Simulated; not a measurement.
# AlB₂H₅OSi: a spread of methods and bases, part 2 of 2

Gaussian basis; the settings change from run to run. Earlier steps stand in the parts before.

## Step 7: wB97/def2-TZVPP

This run has a grid of angular degree 47, high accuracy.

File in.yaml:

```yaml
crystal:
  periodic: [false, false, false]
  atoms:
    - {symbol: B, position_ang: [-1.240710, 1.788766, 1.598739]}
    - {symbol: O, position_ang: [-1.277433, 0.902836, 0.590076]}
    - {symbol: Al, position_ang: [-0.549449, -0.220335, -0.435878]}
    - {symbol: B, position_ang: [0.022025, -1.573618, -1.780455]}
    - {symbol: Si, position_ang: [1.616076, -1.276660, -0.877926]}
    - {symbol: H, position_ang: [-2.252275, 2.359626, 1.905505]}
    - {symbol: H, position_ang: [-0.205028, 1.997944, 2.177409]}
    - {symbol: H, position_ang: [-0.378037, -2.235955, -2.676795]}
    - {symbol: H, position_ang: [3.065297, -1.574854, -0.707204]}
    - {symbol: H, position_ang: [1.282535, -0.219048, 0.209529]}
basis:
  gaussian: {orbitals: def2-TZVPP, final_grid: {core_spheres: 20, valence_spheres: 16, degree: 47}}
hamiltonian: {xc: {name: wB97}}
accuracy: high
output: {forces: true}
```

Command:

```bash
$ dft run in.yaml --threads 2 --pin off --events-out ev --progress --plain --max-ram 4352MiB
```

Log (excerpt; [...] marks lines left out):

```text
Functional definition: wB97
  name "wB97"
  cite "Chai & Head-Gordon, J. Chem. Phys. 128, 084106 (2008) doi:10.1063/1.2834918"
  cite "Becke, J. Chem. Phys. 107, 8554 (1997) doi:10.1063/1.475007"
[...]
  # The coefficients of nought are those of the uniform gas.
[...]
      + integral(e_c_pw_opposite_spin*poly(b97_u_opposite, 1, cos1, cos2, cos3, cos4))
4214 factors; integrals over basis functions are off by at most 2.3e-8 eV
921 factors; integrals over basis functions are off by at most 2.2e-9 eV
[...]
mean field -17956.27244698 eV, -659.8808412278 hartree, gradient 4.9e-8 eV, S^2 0.000000; 0 other end points of the search recorded, 0 dependent functions left out
[...]
reference -17956.27244570 eV, -659.8808411808 hartree; 25, 25 occupied and 222, 222 virtual orbitals, 4214 factors
Total energy: -17956.27244570 eV, -659.8808411808 hartree
Atom 0 at    -1.240710     1.788766     1.598739 Å, force    -0.034766     0.317286     0.346825 eV/Å
Atom 1 at    -1.277433     0.902836     0.590076 Å, force    -0.023971    -0.275361    -0.319796 eV/Å
Atom 2 at    -0.549449    -0.220335    -0.435878 Å, force     0.197684    -0.168680    -0.122691 eV/Å
Atom 3 at     0.022025    -1.573618    -1.780455 Å, force     0.124782     0.090108     0.148007 eV/Å
Atom 4 at     1.616076    -1.276660    -0.877926 Å, force    -0.141596     0.005949    -0.044431 eV/Å
Atom 5 at    -2.252275     2.359626     1.905505 Å, force    -0.005267     0.014316     0.014595 eV/Å
Atom 6 at    -0.205028     1.997944     2.177409 Å, force     0.026103    -0.003308     0.004729 eV/Å
Atom 7 at    -0.378037    -2.235955    -2.676795 Å, force    -0.001484    -0.016493    -0.019289 eV/Å
Atom 8 at     3.065297    -1.574854    -0.707204 Å, force    -0.157554     0.034339    -0.016000 eV/Å
Atom 9 at     1.282535    -0.219048     0.209529 Å, force     0.016071     0.001843     0.008051 eV/Å
Dipole moment:     0.150987     0.101577     0.169267 e Å
```

It took 38 s on 2 threads of Arm Neoverse V1, shared host; peak memory 1.8 GiB.

Largest force 0.471 eV/Å, dipole 1.19 D.

## Step 8: wB97X-V/cc-pVTZ

Changes to in.yaml since step 7:

```diff
@@ -14,5 +14,3 @@
 basis:
-  gaussian: {orbitals: def2-TZVPP, final_grid: {core_spheres: 20, valence_spheres: 16, degree: 47}}
-hamiltonian: {xc: {name: wB97}}
-accuracy: high
-output: {forces: true}
+  gaussian: {orbitals: cc-pVTZ}
+hamiltonian: {xc: {name: wB97X-V}}
```

The command is unchanged.

Log (excerpt; [...] marks lines left out):

```text
Functional definition: wB97X-V
  name "wB97X-V"
  cite "Mardirossian & Head-Gordon, Phys. Chem. Chem. Phys. 16, 9904 (2014) doi:10.1039/C3CP54374A"
  cite "Becke, J. Chem. Phys. 107, 8554 (1997) doi:10.1063/1.475007"
  cite "Vydrov & Van Voorhis, J. Chem. Phys. 133, 244103 (2010) doi:10.1063/1.3521275"
[...]
      + integral(e_c_pw_opposite_spin*poly(b97_u_opposite, cos0, cos1)) + vv10(b, c)
1457 factors; their error is unknown
325 factors; integrals over basis functions are off by at most 1.3e-5 eV
[...]
mean field -17954.02308176 eV, -659.7981785807 hartree, gradient 3.8e-5 eV, S^2 0.000000; 0 other end points of the search recorded, 0 dependent functions left out
reference -17954.02307935 eV, -659.7981784920 hartree; 25, 25 occupied and 203, 203 virtual orbitals, 1457 factors
Total energy: -17954.02307935 eV, -659.7981784920 hartree
```

Wall time 15 s (2 threads of Arm Neoverse V1, shared host); peak memory 0.57 GiB.

## Step 9: HF/def2-TZVPD

Changes to in.yaml since step 8:

```diff
@@ -14,3 +14,4 @@
 basis:
-  gaussian: {orbitals: cc-pVTZ}
-hamiltonian: {xc: {name: wB97X-V}}
+  gaussian: {orbitals: def2-TZVPD}
+hamiltonian: {xc: {name: HF}}
+output: {forces: true}
```

Launched as before.

Log (excerpt; [...] marks lines left out):

```text
Functional definition: HF
  name "HF"
  cite "Fock, Z. Phys. 61, 126 (1930) doi:10.1007/BF01340294"
  parent pbe
[...]
1611 factors; their error is unknown
[...]
mean field -17906.83872862 eV, -658.0641855854 hartree, gradient 2.4e-5 eV, S^2 0.000000; 0 other end points of the search recorded, 0 dependent functions left out
[...]
reference -17906.83872862 eV, -658.0641855854 hartree; 25, 25 occupied and 220, 220 virtual orbitals, 1611 factors
Total energy: -17906.83872862 eV, -658.0641855854 hartree
Atom 0 at    -1.240710     1.788766     1.598739 Å, force    -0.079481    -0.128491    -0.169512 eV/Å
Atom 1 at    -1.277433     0.902836     0.590076 Å, force     0.295458    -0.210956    -0.143287 eV/Å
Atom 2 at    -0.549449    -0.220335    -0.435878 Å, force    -0.453536     0.633908     0.564457 eV/Å
Atom 3 at     0.022025    -1.573618    -1.780455 Å, force    -0.033643    -0.207930    -0.248365 eV/Å
Atom 4 at     1.616076    -1.276660    -0.877926 Å, force     0.513709    -0.053136     0.119621 eV/Å
Atom 5 at    -2.252275     2.359626     1.905505 Å, force     0.173661    -0.043672     0.008621 eV/Å
Atom 6 at    -0.205028     1.997944     2.177409 Å, force    -0.153279     0.004044    -0.046494 eV/Å
Atom 7 at    -0.378037    -2.235955    -2.676795 Å, force     0.082958     0.089779     0.131565 eV/Å
Atom 8 at     3.065297    -1.574854    -0.707204 Å, force    -0.311958     0.051481    -0.051134 eV/Å
Atom 9 at     1.282535    -0.219048     0.209529 Å, force    -0.033888    -0.135028    -0.165471 eV/Å
Dipole moment:     0.129907     0.124293     0.187305 e Å
```

It took 7 s on 2 threads of Arm Neoverse V1, shared host; peak memory 0.76 GiB.

Largest force 0.962 eV/Å, dipole 1.25 D.

## Step 10: wB97X-V/def2-mTZVP

This run has atoms shaken by 0.08 Å, a grid of angular degree 11, the search for lower states set to off.

File in.yaml:

```yaml
crystal:
  periodic: [false, false, false]
  atoms:
    - {symbol: B, position_ang: [-1.117093, 1.835096, 1.714356]}
    - {symbol: O, position_ang: [-1.348629, 0.950254, 0.571576]}
    - {symbol: Al, position_ang: [-0.606305, -0.202558, -0.392318]}
    - {symbol: B, position_ang: [-0.019787, -1.611439, -1.709721]}
    - {symbol: Si, position_ang: [1.571517, -1.289310, -0.939774]}
    - {symbol: H, position_ang: [-2.262667, 2.400705, 1.820206]}
    - {symbol: H, position_ang: [-0.295161, 2.037783, 2.085789]}
    - {symbol: H, position_ang: [-0.597471, -2.183920, -2.554979]}
    - {symbol: H, position_ang: [3.063809, -1.579552, -0.670799]}
    - {symbol: H, position_ang: [1.275267, -0.192412, 0.215440]}
basis:
  gaussian: {orbitals: def2-mTZVP, final_grid: {core_spheres: 5, valence_spheres: 4, degree: 11}}
hamiltonian: {xc: {name: wB97X-V}}
scf: {lower_state_search: off}
output: {forces: true}
```

Same command.

Log (excerpt; [...] marks lines left out):

```text
Functional definition: wB97X-V
  name "wB97X-V"
  cite "Mardirossian & Head-Gordon, Phys. Chem. Chem. Phys. 16, 9904 (2014) doi:10.1039/C3CP54374A"
  cite "Becke, J. Chem. Phys. 107, 8554 (1997) doi:10.1063/1.475007"
  cite "Vydrov & Van Voorhis, J. Chem. Phys. 133, 244103 (2010) doi:10.1063/1.3521275"
[...]
      + integral(e_c_pw_opposite_spin*poly(b97_u_opposite, cos0, cos1)) + vv10(b, c)
[...]
1116 factors; integrals over basis functions are off by at most 9.1e-4 eV
347 factors; integrals over basis functions are off by at most 8.7e-6 eV
[...]
mean field -17951.22679438 eV, -659.6954169149 hartree, gradient 6.6e-6 eV, S^2 0.000000; 0 other end points of the search recorded, 0 dependent functions left out
[...]
reference -17951.22679163 eV, -659.6954168138 hartree; 25, 25 occupied and 96, 96 virtual orbitals, 1116 factors
Total energy: -17951.22679163 eV, -659.6954168138 hartree
[...]
Atom 1 at    -1.348629     0.950254     0.571576 Å, force     1.121961     1.454212     2.626498 eV/Å
Atom 2 at    -0.606305    -0.202558    -0.392318 Å, force     0.540773    -0.422446    -0.385139 eV/Å
Atom 3 at    -0.019787    -1.611439    -1.709721 Å, force    -1.146416     0.233307    -0.153053 eV/Å
Atom 4 at     1.571517    -1.289310    -0.939774 Å, force     1.656721     0.535891     1.285834 eV/Å
Atom 5 at    -2.262667     2.400705     1.820206 Å, force     1.713700    -0.351208     0.857305 eV/Å
Atom 6 at    -0.295161     2.037783     2.085789 Å, force    11.994503     2.472378     5.538062 eV/Å
Atom 7 at    -0.597471    -2.183920    -2.554979 Å, force     0.111134    -0.317175    -0.260609 eV/Å
Atom 8 at     3.063809    -1.579552    -0.670799 Å, force    -0.875667     0.074396    -0.323154 eV/Å
Atom 9 at     1.275267    -0.192412     0.215440 Å, force    -0.010232    -0.451516    -0.499389 eV/Å
Dipole moment:     0.125369     0.238282     0.364559 e Å
Checks for a lower state left out: stability, starts, cluster_reference, orbital_swaps, neighbouring_geometries, increment
```

Run time: 4.9 s. Hardware: 2 threads of Arm Neoverse V1, shared host.

Largest force 17.722 eV/Å, dipole 2.18 D.

## Step 11: All runs side by side

| level | charge | multiplicity | geometry | functions | energy (eV) | time |
| --- | --- | --- | --- | --- | --- | --- |
| SVWN5/cc-pVDZ | 0 | 1 | relaxed | 103 | -17864.567 | 4 s |
| PBE0/ANO-RCC-VTZP | 1 | 2 | relaxed, point charge | 228 | -17967.379 | 47 s |
| SVWN5/6-31++G** | 0 | 1 | relaxed | 133 | -17864.343 | 2 s |
| rPW86-PBE/cc-pVTZ | 0 | 3 | relaxed | 228 | -17978.144 | 43 s |
| revPBE0/6-31G | 0 | 3 | scaled | 63 | -17940.581 | 15 s |
| wB97/def2-TZVPP | 0 | 1 | relaxed | 247 | -17956.272 | 38 s |
| wB97X-V/cc-pVTZ | 0 | 1 | relaxed | 228 | -17954.023 | 15 s |
| HF/def2-TZVPD | 0 | 1 | relaxed | 245 | -17906.839 | 7 s |
| wB97X-V/def2-mTZVP | 0 | 1 | shaken | 121 | -17951.227 | 4.9 s |

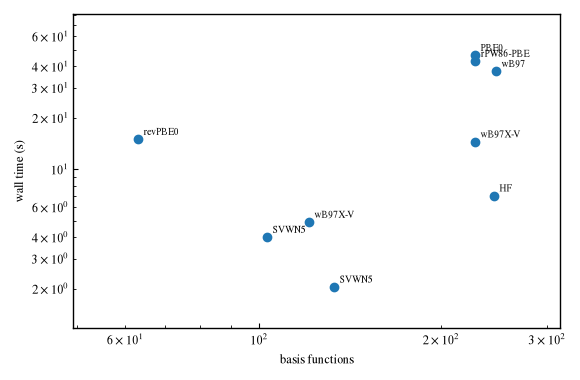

Wall time against the number of basis functions (shared host).

## Step 12: Results

This closing draws on all 2 parts.

| quantity | value |
| --- | --- |
| runs | 9 |
| quickest | SVWN5/6-31++G**, 2 s |
| slowest | PBE0/ANO-RCC-VTZP, 47 s |
| spread of total energies, same state and geometry | 91.9 eV |
| dipole, same state and geometry | 1.06 to 1.25 D |

What this shows: Run time spans a factor of 23, from SVWN5/6-31++G** to PBE0/ANO-RCC-VTZP. The jobs differ in tasks and options as well as level. The totals spread over 92 eV; they can't be compared across methods or bases. At the PBE0-D4/def2-TZVP geometry and in the same state, runs without warnings or point charges leave forces up to 0.96 eV/Å (HF/def2-TZVPD), against 17.7 eV/Å where the atoms were moved. At that geometry and state the dipole changes by 17 % between the lowest and highest value.
